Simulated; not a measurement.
# Polarisability and absorbance of two-dimensional HfZrBr2 (model structure)

Aim: how much light one layer of HfZrBr2 (model structure) absorbs, and at which energies. The structure is a model built here, which may or may not match a known phase.

Calculated with an electronic-structure code; DFT, PBE, plane-wave PAW, default files, scalar-relativistic, independent-particle optical response without local fields.

## Step 1: The starting structure

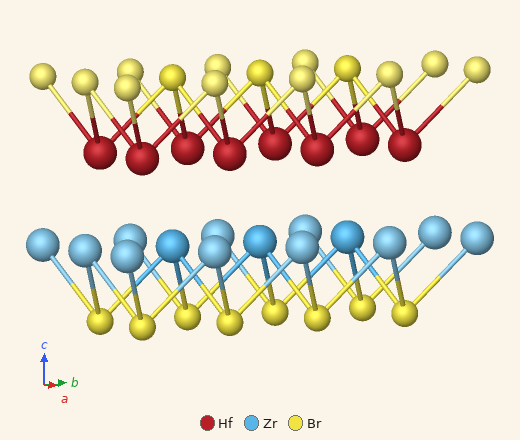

Start, viewed from the side, with the c axis up; hafnium red, zirconium blue, bromine yellow. 1×3×1 cells are drawn. Some periodic images of atoms are drawn too.

The cell holds 4 atoms: 1 Hf, 1 Zr and 2 Br. Cell: a = 3.454 Å, b = 3.454 Å, c = 36.483 Å, α = 90.0°, β = 90.0°, γ = 120.0°. The Zr of the upper face replaced by Hf in a single layer of ZrBr. Vacuum lies along c. The height across the vacuum is the one that the program set for its solve, not the one typed.

Coordinates:

```cif
data_structure
_symmetry_space_group_name_H-M 'P 1'
_symmetry_Int_Tables_number 1
_cell_length_a 3.4544
_cell_length_b 3.4544
_cell_length_c 36.4826
_cell_angle_alpha 90.000
_cell_angle_beta 90.000
_cell_angle_gamma 120.000
_cell_volume 377.01
loop_
_atom_site_label
_atom_site_type_symbol
_atom_site_fract_x
_atom_site_fract_y
_atom_site_fract_z
_atom_site_occupancy
Hf1 Hf 0.00000 0.00000 0.34000 1
Zr2 Zr 0.33333 0.66667 0.27238 1
Br3 Br 0.00000 0.00000 0.21928 1
Br4 Br 0.33333 0.66667 0.39310 1
```

## Step 2: Relaxation

The structure was built or cut out here, so it is relaxed before any spectrum is computed.

This step: DFT, PBE, plane-wave PAW, default files, scalar-relativistic, relaxation.

Input file input.yaml:

```yaml
crystal:
  lattice:
    - [3.45438715, 0.0, 0.0]
    - [-1.72719358, 2.99158703, 0.0]
    - [0.0, 0.0, 22.34130055]
  atoms:
    - { symbol: Hf, position: [0.0, 0.0, 0.55520949] }
    - { symbol: Zr, position: [0.33333333, 0.66666667, 0.44479051] }
    - { symbol: Br, position: [0.0, 0.0, 0.35808121] }
    - { symbol: Br, position: [0.33333333, 0.66666667, 0.64191879] }
  periodic: [true, true, false]
kpoints:
  mp_grid: { grid: [9, 9, 1] }
scf:
  occupations: { method: fermi_dirac, width: 0.05 }
hamiltonian:
  xc: pbe
  pseudopotentials: { kind: paw }
output:
  forces: true
  stress: true
relax:
  f_tol: 0.02
  max_steps: 50
  cell: {}
```

Command:

```
$ dft run input.yaml --threads 4 --pin off --max-ram 8192MiB --backend cpu --events-out ev --progress --plain --runs-dir out
```

Numbers of over 12 decimals in the logs are rounded to 6 here.

Output:

```text
Warning: crystal.periodic: the lattice vector that does not repeat stood 0.000° off the slab's normal, 22.341 Å along it as the deck builds it. The run solves the slab on a vector along the normal, 36.483 Å long, with every atom where it was (on the deck's vector they left 16.00 Å outside them, and the widest stretch free of ions among them is 2.47 Å). A fractional position that the run reports is one of the run's ce [...]
crystal.periodic: the lattice vector that does not repeat stood 0.000° off the slab's normal, 22.341 Å along it as the deck builds it. The run solves the slab on a vector along the normal, 36.483 Å long, with every atom where it was (on the deck's vector they left 16.00 Å outside them, and the widest stretch free of ions among them is 2.47 Å). A fractional position that the run reports is one of the run's cell, which [...]
Engine: dft, x86_64-unknown-linux-gnu
Pseudopotentials: kind: paw
Pseudopotential: Hf, paw, valence charge 26, recommended cutoff 420 eV (normal), Hf.paw
Pseudopotential: Zr, paw, valence charge 12, recommended cutoff 420 eV (normal), Zr.paw
Pseudopotential: Br, paw, valence charge 7, recommended cutoff 420 eV (normal), Br.paw
Functional definition: PBE
  parameter kappa = 0.804
  parameter beta = 0.066725
  exchange = pbe_x(kappa = kappa, mu = beta*pi^2/3)
  correlation = pbe_c(beta = beta)
Crystal: 4 atoms, lattice volume = 377.015 Å³
Basis set: ecut = 420 eV, 7285 PW (Γ), exchange–correlation on 48×48×500 points (8 copies of the dense FFT grid, shifted against one another)
Bands: 32, of which v1, the nominal top of the filled ones, is band 26 counted from 1 (25 counted from 0)
Symmetry: 6 space group operations
Space group: P3m1 (ITA 156), of the structure as read, at distance tolerance 7.2e-5 Å
k-points: 12 of 81 (time reversal used)
Non-local potential: Hf, projectors of the file, l = 0: 3, l = 1: 2, l = 2: 2, l = 3: 3
Non-local potential: Zr, projectors of the file, l = 0: 3, l = 1: 2, l = 2: 2, l = 3: 2
Non-local potential: Br, projectors of the file, l = 0: 2, l = 1: 2, l = 2: 2
PAW form: soft (Blöchl's): semilocal exchange-correlation on the pseudo side does not see the compensation charge
PAW one-centre angular grid: Hf, 590 points (default); XC on 64 Gauss nodes
PAW one-centre angular grid: Zr, 590 points (default); XC on 64 Gauss nodes
PAW one-centre angular grid: Br, 110 points (default); XC on 64 Gauss nodes
Initial density: superposition of atomic densities (neutral atoms: chi_scale 0, normalization atom), corrected by the library's trained network
Initial wavefunctions: pseudopotential atomic-orbital guess
Functional: x = pbe(κ = 0.804, μ = 0.219515), c = pbe(β = 0.066725)
SCF iter   1: F=—  HF=-25475.168758 eV  |F-HF|=—  |Δ(HF+E_count)|=         —  Δρ=2.27e-3  dr2=1.45e-1  ethr=1.77e-3  ⟨swp⟩=13.7  Hψ=2661  notcnv=0
preconditioner: auto → LDOS  [metal: Δε(μ)=0.057 eV  Ē_g=10.708 eV  σ=0.050 eV  W_gap=0.27  n_scr=22 (ndim 8)  ℏωp=11.5 eV  f_vac=0.727  D(μ)=2.78/eV (n_scr^D=12)  β→1.0]
SCF iter   2: F=—  HF=-25475.178292 eV  |F-HF|=—  |Δ(HF+E_count)|=   9.53e-3  Δρ=2.07e-3  dr2=9.66e-2  ethr=2.78e-4  ⟨swp⟩=3.8  Hψ=853  notcnv=0  defer=1
SCF iter   3: F=—  HF=-25475.160803 eV  |F-HF|=—  |Δ(HF+E_count)|=   1.75e-2  Δρ=4.44e-4  dr2=2.03e-3  ethr=1.86e-4  ⟨swp⟩=3.1  Hψ=644  notcnv=0  defer=1
SCF iter   4: F=—  HF=-25475.160996 eV  |F-HF|=—  |Δ(HF+E_count)|=   1.92e-4  Δρ=1.89e-4  dr2=2.81e-4  ethr=3.91e-6  ⟨swp⟩=3.2  Hψ=838  notcnv=0  defer=1
SCF iter   5: F=—  HF=-25475.160991 eV  |F-HF|=—  |Δ(HF+E_count)|=   4.70e-6  Δρ=8.38e-5  dr2=3.92e-5  ethr=5.41e-7  ⟨swp⟩=3.1  Hψ=797  notcnv=0  defer=1
SCF iter   6: F=—  HF=-25475.160822 eV  |F-HF|=—  |Δ(HF+E_count)|=   1.69e-4  Δρ=3.14e-5  dr2=6.73e-6  ethr=7.54e-8  ⟨swp⟩=3.0  Hψ=705  notcnv=0  defer=1
SCF iter   7: F=—  HF=-25475.160824 eV  |F-HF|=—  |Δ(HF+E_count)|=   1.83e-6  Δρ=1.35e-5  dr2=5.06e-7  ethr=1.29e-8  ⟨swp⟩=3.0  Hψ=765  notcnv=0  defer=1
SCF iter   8: F=—  HF=-25475.160825 eV  |F-HF|=—  |Δ(HF+E_count)|=   9.53e-7  Δρ=5.70e-6  dr2=2.15e-7  ethr=1.92e-10  ⟨swp⟩=8.6  Hψ=2130  notcnv=0
SCF iter   9: F=-25475.160825 eV  HF=-25475.160825 eV  |F-HF|=2.74e-8  |Δ(HF+E_count)|=   3.21e-8  Δρ=1.57e-6  dr2=1.28e-8  ethr=1.92e-10  ⟨swp⟩=6.0  Hψ=1498  notcnv=0
SCF 1 converged in 9 iterations: F = -25475.160825 eV  dr2 = 1.28e-8
  greatest PAW one-centre occupation: 0.998 electrons in one spin orbital (limit 2), on the Hf atom at site 0 (counted from 0), in its partial waves of l = 0
relax step   1: F+E_penalty+E_count = -25475.16082516 eV  Δ(F+E_penalty+E_count) = +0.000e0 eV  max|allowed force component| = 3.756e-1 eV/Å  Δτ_max = 0.0000 Å  P = -1.114 N/m  Ω = 377.015 Å³  fix = [c, alpha, beta]  reactions: c -0.000 N/m  (9 SCF iters, dr2 threshold 1.00e-7 eV, accepted)
Crystal: 4 atoms, lattice volume = 369.380 Å³
Basis set: ecut = 420 eV, 7177 PW (Γ), exchange–correlation on 48×48×500 points (8 copies of the dense FFT grid, shifted against one another)
Initial density: handed on by an earlier stage of this run
Initial wavefunctions: those handed on with the density
iter 1 solved again at ethr=2.69e-4 eV; its pass at ethr=3.10e-3 eV (dr2=1.40e-1 eV) is discarded
SCF iter   1: F=—  HF=-25474.896113 eV  |F-HF|=—  |Δ(HF+E_count)|=         —  Δρ=5.00e-3  dr2=1.48e-1  ethr=2.69e-4  ⟨swp⟩=3.2  Hψ=3106  notcnv=0
preconditioner: auto → LDOS  [insulator: Δε(μ)=0.223 eV  Ē_g=10.616 eV  σ=0.050 eV  W_gap=0.50  n_scr=22 (ndim 8)  ℏωp=11.6 eV  f_vac=0.734  D(μ)=2.30/eV (n_scr^D=12)  ε∞_Penn≈2.2  β→1.0]
SCF iter   2: F=—  HF=-25474.877291 eV  |F-HF|=—  |Δ(HF+E_count)|=   1.88e-2  Δρ=1.69e-3  dr2=2.79e-2  ethr=2.69e-4  ⟨swp⟩=4.2  Hψ=796  notcnv=0
SCF iter   3: F=—  HF=-25474.876613 eV  |F-HF|=—  |Δ(HF+E_count)|=   6.78e-4  Δρ=8.76e-4  dr2=1.19e-2  ethr=5.37e-5  ⟨swp⟩=2.9  Hψ=830  notcnv=0
SCF iter   4: F=—  HF=-25474.875089 eV  |F-HF|=—  |Δ(HF+E_count)|=   1.52e-3  Δρ=3.13e-4  dr2=1.02e-3  ethr=2.28e-5  ⟨swp⟩=2.6  Hψ=558  notcnv=0
SCF iter   5: F=—  HF=-25474.875031 eV  |F-HF|=—  |Δ(HF+E_count)|=   5.82e-5  Δρ=9.33e-5  dr2=1.32e-4  ethr=1.97e-6  ⟨swp⟩=3.0  Hψ=713  notcnv=0
SCF iter   6: F=—  HF=-25474.874846 eV  |F-HF|=—  |Δ(HF+E_count)|=   1.85e-4  Δρ=3.24e-5  dr2=1.17e-5  ethr=2.54e-7  ⟨swp⟩=3.2  Hψ=721  notcnv=0
SCF iter   7: F=—  HF=-25474.874846 eV  |F-HF|=—  |Δ(HF+E_count)|=   6.16e-7  Δρ=1.01e-5  dr2=5.03e-7  ethr=2.25e-8  ⟨swp⟩=3.6  Hψ=748  notcnv=0
SCF iter   8: F=-25474.874847 eV  HF=-25474.874847 eV  |F-HF|=1.29e-7  |Δ(HF+E_count)|=   7.68e-7  Δρ=3.90e-6  dr2=5.13e-8  ethr=7.69e-10  ⟨swp⟩=6.9  Hψ=1841  notcnv=0
[...]
Basis set: ecut = 420 eV, 7201 PW (Γ), exchange–correlation on 48×48×500 points (8 copies of the dense FFT grid, shifted against one another)
iter 1 solved again at ethr=2.67e-4 eV; its pass at ethr=3.10e-3 eV (dr2=1.39e-1 eV) is discarded
SCF iter   1: F=—  HF=-25475.187082 eV  |F-HF|=—  |Δ(HF+E_count)|=         —  Δρ=4.87e-3  dr2=1.30e-1  ethr=2.67e-4  ⟨swp⟩=2.8  Hψ=2873  notcnv=0
preconditioner: auto → LDOS  [metal: Δε(μ)=0.065 eV  Ē_g=10.717 eV  σ=0.050 eV  W_gap=0.31  n_scr=22 (ndim 8)  ℏωp=11.6 eV  f_vac=0.725  D(μ)=2.90/eV (n_scr^D=12)  β→1.0]
SCF iter   2: F=—  HF=-25475.168664 eV  |F-HF|=—  |Δ(HF+E_count)|=   1.84e-2  Δρ=1.65e-3  dr2=1.85e-2  ethr=2.50e-4  ⟨swp⟩=5.2  Hψ=960  notcnv=0  defer=2
SCF iter   3: F=—  HF=-25475.169706 eV  |F-HF|=—  |Δ(HF+E_count)|=   1.04e-3  Δρ=7.08e-4  dr2=6.71e-3  ethr=3.55e-5  ⟨swp⟩=3.8  Hψ=1046  notcnv=0  defer=1
SCF iter   4: F=—  HF=-25475.168784 eV  |F-HF|=—  |Δ(HF+E_count)|=   9.22e-4  Δρ=2.70e-4  dr2=5.20e-4  ethr=1.29e-5  ⟨swp⟩=3.2  Hψ=686  notcnv=0  defer=1
SCF iter   5: F=—  HF=-25475.168730 eV  |F-HF|=—  |Δ(HF+E_count)|=   5.37e-5  Δρ=9.68e-5  dr2=4.48e-5  ethr=1.00e-6  ⟨swp⟩=3.6  Hψ=850  notcnv=0  defer=1
SCF iter   6: F=—  HF=-25475.168762 eV  |F-HF|=—  |Δ(HF+E_count)|=   3.20e-5  Δρ=3.88e-5  dr2=1.08e-5  ethr=8.62e-8  ⟨swp⟩=3.2  Hψ=868  notcnv=0  defer=1
SCF iter   7: F=—  HF=-25475.168763 eV  |F-HF|=—  |Δ(HF+E_count)|=   1.16e-6  Δρ=1.32e-5  dr2=1.21e-6  ethr=2.09e-8  ⟨swp⟩=3.2  Hψ=760  notcnv=0  defer=1
SCF iter   8: F=—  HF=-25475.168564 eV  |F-HF|=—  |Δ(HF+E_count)|=   1.99e-4  Δρ=5.52e-6  dr2=9.54e-8  ethr=2.34e-9  ⟨swp⟩=3.4  Hψ=802  notcnv=0  defer=1
SCF iter   9: F=—  HF=-25475.168565 eV  |F-HF|=—  |Δ(HF+E_count)|=   2.31e-7  Δρ=1.64e-6  dr2=9.24e-9  ethr=1.83e-10  ⟨swp⟩=3.4  Hψ=839  notcnv=0  defer=1
SCF iter  10: F=—  HF=-25475.168565 eV  |F-HF|=—  |Δ(HF+E_count)|=   3.85e-8  Δρ=4.97e-7  dr2=9.20e-10  ethr=1.78e-11  ⟨swp⟩=3.0  Hψ=804  notcnv=0  defer=1
SCF iter  11: F=—  HF=-25475.168565 eV  |F-HF|=—  |Δ(HF+E_count)|=   6.42e-9  Δρ=2.09e-7  dr2=1.68e-10  ethr=1.77e-12  ⟨swp⟩=3.1  Hψ=882  notcnv=0  defer=1
SCF iter  12: F=—  HF=-25475.168565 eV  |F-HF|=—  |Δ(HF+E_count)|=   2.13e-9  Δρ=9.16e-8  dr2=4.01e-11  ethr=1.00e-12  ⟨swp⟩=2.7  Hψ=595  notcnv=0  defer=1
SCF iter  13: F=-25475.168565 eV  HF=-25475.168565 eV  |F-HF|=4.55e-10  |Δ(HF+E_count)|=  9.39e-10  Δρ=3.29e-8  dr2=7.37e-12  ethr=1.00e-12  ⟨swp⟩=9.9  Hψ=2642  notcnv=0
SCF 3 converged in 13 iterations: F = -25475.168565 eV  dr2 = 7.37e-12
relax step   3: F+E_penalty+E_count = -25475.16856466 eV  Δ(F+E_penalty+E_count) = -7.739e-3 eV  max|allowed force component| = 1.566e-1 eV/Å  Δτ_max = 0.0302 Å  P = +0.246 N/m  Ω = 369.982 Å³  energy of the carried Pulay correction = +2.341e-4 eV  fix = [c, alpha, beta]  reactions: c +0.000 N/m  (13 SCF iters, accepted)
[...]
relax step   4: F+E_penalty+E_count = -25475.17166547 eV  Δ(F+E_penalty+E_count) = -3.101e-3 eV  max|allowed force component| = 5.078e-2 eV/Å  Δτ_max = 0.0248 Å  P = -0.016 N/m  Ω = 372.184 Å³  energy of the carried Pulay correction = +1.604e-4 eV  fix = [c, alpha, beta]  reactions: c -0.000 N/m  (6 SCF iters, dr2 threshold 4.00e-7 eV, accepted)
[...]
relax step   5: F+E_penalty+E_count = -25475.17177944 eV  Δ(F+E_penalty+E_count) = -1.140e-4 eV  max|allowed force component| = 4.537e-3 eV/Å  Δτ_max = 0.0030 Å  P = -0.010 N/m  Ω = 372.180 Å³  energy of the carried Pulay correction = +1.605e-4 eV  fix = [c, alpha, beta]  reactions: c -0.000 N/m  (5 SCF iters, dr2 threshold 1.61e-7 eV, accepted)
Initial wavefunctions: pseudopotential atomic-orbital guess (no wavefunctions were taken with the density)
iter 1 solved again at ethr=9.59e-8 eV; its pass at ethr=3.10e-3 eV (dr2=4.99e-5 eV) is discarded
SCF iter   1: F=—  HF=-25475.171794 eV  |F-HF|=—  |Δ(HF+E_count)|=         —  Δρ=6.74e-6  dr2=6.82e-8  ethr=9.59e-8  ⟨swp⟩=6.5  Hψ=4578  notcnv=0
preconditioner: auto → LDOS  [metal: Δε(μ)=0.047 eV  Ē_g=10.698 eV  σ=0.050 eV  W_gap=0.23  n_scr=22 (ndim 8)  ℏωp=11.5 eV  f_vac=0.727  D(μ)=2.86/eV (n_scr^D=12)  β→1.0]
SCF iter   2: F=—  HF=-25475.171618 eV  |F-HF|=—  |Δ(HF+E_count)|=   1.76e-4  Δρ=3.59e-6  dr2=9.55e-8  ethr=1.31e-10  ⟨swp⟩=4.8  Hψ=1329  notcnv=0
SCF iter   3: F=—  HF=-25475.171618 eV  |F-HF|=—  |Δ(HF+E_count)|=   3.86e-8  Δρ=1.52e-6  dr2=3.60e-8  ethr=1.31e-10  ⟨swp⟩=2.8  Hψ=741  notcnv=0
SCF iter   4: F=—  HF=-25475.171618 eV  |F-HF|=—  |Δ(HF+E_count)|=   1.28e-9  Δρ=5.91e-7  dr2=4.75e-9  ethr=6.92e-11  ⟨swp⟩=2.6  Hψ=778  notcnv=0
SCF iter   5: F=—  HF=-25475.171618 eV  |F-HF|=—  |Δ(HF+E_count)|=   2.27e-9  Δρ=1.87e-7  dr2=3.70e-10  ethr=9.14e-12  ⟨swp⟩=2.8  Hψ=772  notcnv=0
SCF iter   6: F=—  HF=-25475.171618 eV  |F-HF|=—  |Δ(HF+E_count)|=  4.91e-10  Δρ=6.63e-8  dr2=3.04e-11  ethr=1.00e-12  ⟨swp⟩=3.2  Hψ=790  notcnv=0
SCF iter   7: F=-25475.171618 eV  HF=-25475.171618 eV  |F-HF|=1.24e-10  |Δ(HF+E_count)|=  4.55e-10  Δρ=3.30e-8  dr2=1.85e-12  ethr=1.00e-12  ⟨swp⟩=9.7  Hψ=2468  notcnv=0
SCF 6 converged in 7 iterations: F = -25475.171618 eV  dr2 = 1.85e-12
relax step   6: F+E_penalty+E_count = -25475.17161793 eV  Δ(F+E_penalty+E_count) = +1.615e-4 eV  max|allowed force component| = 4.455e-3 eV/Å  Δτ_max = 0.0000 Å  P = -0.009 N/m  Ω = 372.180 Å³  fix = [c, alpha, beta]  reactions: c -0.000 N/m  stress off target by 8.80e-3 N/m on what of the cell is left free  SCF on the basis re-selected at this cell (its energy is not comparable with the rows above)  (7 SCF iters)
basis re-selected at this cell: Δ(F+E_penalty+E_count) = +1.615e-4 eV, ΔP = +0.001 N/m vs the last step (what re-selecting the basis moved, of the pressure what is left beyond the Pulay correction that the steps carried, after the strain that the cell walked since its last selection, with what the two solves' SCF thresholds leave and, on support functions, any second-order correction that the steps lacked; it is no m [...]
SCF converged after 7 iterations
Free energy (F): -25475.171618 eV
Harris-Foulkes:  -25475.171618 eV  (|F-HF|=1.24e-10)
Internal energy: -25475.150287 eV  (E = F + TS)
E sigma→0 (E₀):  -25475.160952 eV
Entropy (-TS):   -0.021331 eV (-5.333 meV/atom)
Fermi energy:    -3.998456 eV
--- Per-component energies (eV) ---
  E_band       = -1088.970214
  E_kinetic    = 1021.373278
  E_local      = -171953.994984  (includes V_loc(G=0)·N_el)
  E_nonlocal   = -1023.884468
  E_hartree    = 85104.676738
  E_xc         = -989.909752
  E_vxc        = -663.344021  (∫ρ·V_xc dr)
  E_paw        = -14373.940067  (= ΣΔE_a)
  E_vpaw       = 1321.526582  (= ΣTr[D̂ρ^β])
  E_aug_tail   = 0.000023  (compensation charges beyond the density's cutoff)
  E_ewald      = 76740.528945
  E_smearing   = -0.021331  (= −TS)
  E_closure    = -0.000000  (closes the sum)
  Σ components = -25475.171618   (vs F -25475.171618, Δ=0.00e0)
--- Forces (eV/Å), atoms counted from 1 ---
  atom   1  Hf     0.00000000     0.00000000    -0.00213231
  atom   2  Zr     0.00000000    -0.00000000     0.00445509
  atom   3  Br     0.00000000    -0.00000000    -0.00196483
  atom   4  Br     0.00000000     0.00000000    -0.00035808
  max |Σ_I F_I| component: 1.30e-7 eV/Å
--- 2D stress c σ (N/m, compression-positive) ---
       -0.008802      -0.000000      -0.000000
       -0.000000      -0.008802      -0.000000
       -0.000000      -0.000000      -0.000000
  P = ½ c Tr σ = -0.0088 N/m
--- Relaxed structure (5 steps of the walk, 4 accepted, 1 SCFs on fresh bases) ---
  F+E_penalty+E_count = -25475.17161793 eV   max|allowed force component| = 4.455e-3 eV/Å   (the final SCF, on the basis selected at the relaxed cell)
  cell:  # Å, volume = 372.1801 Å³
    - [3.432166, 2.8681818261122077e-9, 0]
    - [-1.716083, 2.972343, 0]
    - [0, 0, 36.482601]
  atoms:
    - { symbol: Hf, position: [-1.8780531124734765e-17, -1.3840705849060272e-19, 0.339387] }
    - { symbol: Zr, position: [0.333333, 0.666667, 0.272731] }
    - { symbol: Br, position: [-1.842286249245427e-17, 0, 0.219462] }
    - { symbol: Br, position: [0.333333, 0.666667, 0.393185] }
```

Elapsed: 7.7 s, on 4 threads of AMD EPYC 9R45, shared host; peak memory 0.8 GiB.

With the open boundary the program solves in a cell lengthened to 36.5 Å along the normal; volumes below are of that cell.

Relaxation path:

```tsv
step	energy less that of the first step (eV)	largest force component (eV/Å)	volume (Å³)
1	0.0000	0.3756	377.01
2	0.2860	2.4248	369.38
3	-0.0077	0.1566	369.98
4	-0.0108	0.0508	372.18
5	-0.0110	0.0045	372.18
6*	-0.0108	0.0045	372.18
```

Relaxation steps marked * repeat the geometry before them on a plane-wave basis chosen anew for their cell, so energy and pressure can jump there. Relaxation step 2 was tried and not accepted.

The run keeps the 6 symmetry operations that it works with, so distortions that break them were not tested.

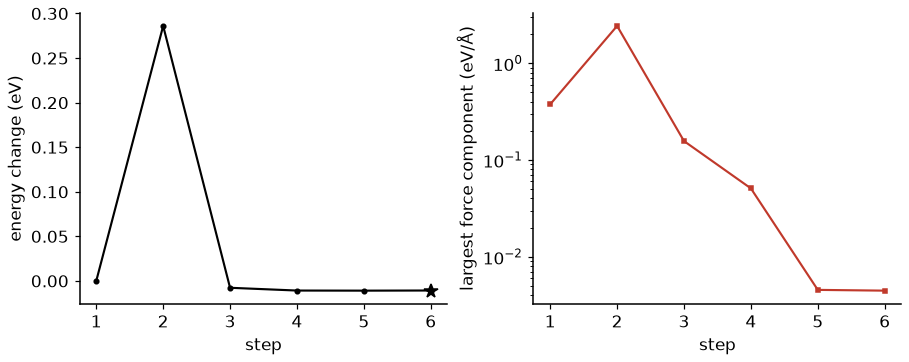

Energy and largest force along the relaxation. Stars mark steps on a basis chosen anew.

```tsv
cell as run	before	after	change
a (Å)	3.454	3.432	-0.6 %
b (Å)	3.454	3.432	-0.6 %
```

The atoms that moved most (Å, along periodic axes as changes of fractional coordinates times the final cell, across vacuum about the mean position):

```tsv
atom	dx	dy	dz	length
Hf1	0.000	0.000	-0.022	0.022
Zr2	0.000	0.000	0.013	0.013
Br3	0.000	0.000	0.007	0.007
```

The relaxed structure:

```xyz
4
Lattice="3.4322 0.0000 0.0000 -1.7161 2.9723 0.0000 0.0000 0.0000 36.4826" Properties=species:S:1:pos:R:3
Hf    0.0000    0.0000   12.3817
Zr    0.0000    1.9816    9.9499
Br    0.0000    0.0000    8.0065
Br    0.0000    1.9816   14.3444
```

The relaxation ends with a largest force component of 0.0045 eV/Å.

(Continued in part 2 of 2.)

[Logs are printed without paths, hosts, clocks, repeated set-up lines and the standing remarks that a program may print on its own settings, such as how far it seeks lower states.]

[Hosts, paths, dates, database ids (printed as entryN), source tags and the programs' standing remarks are cut or masked in the printed files.]
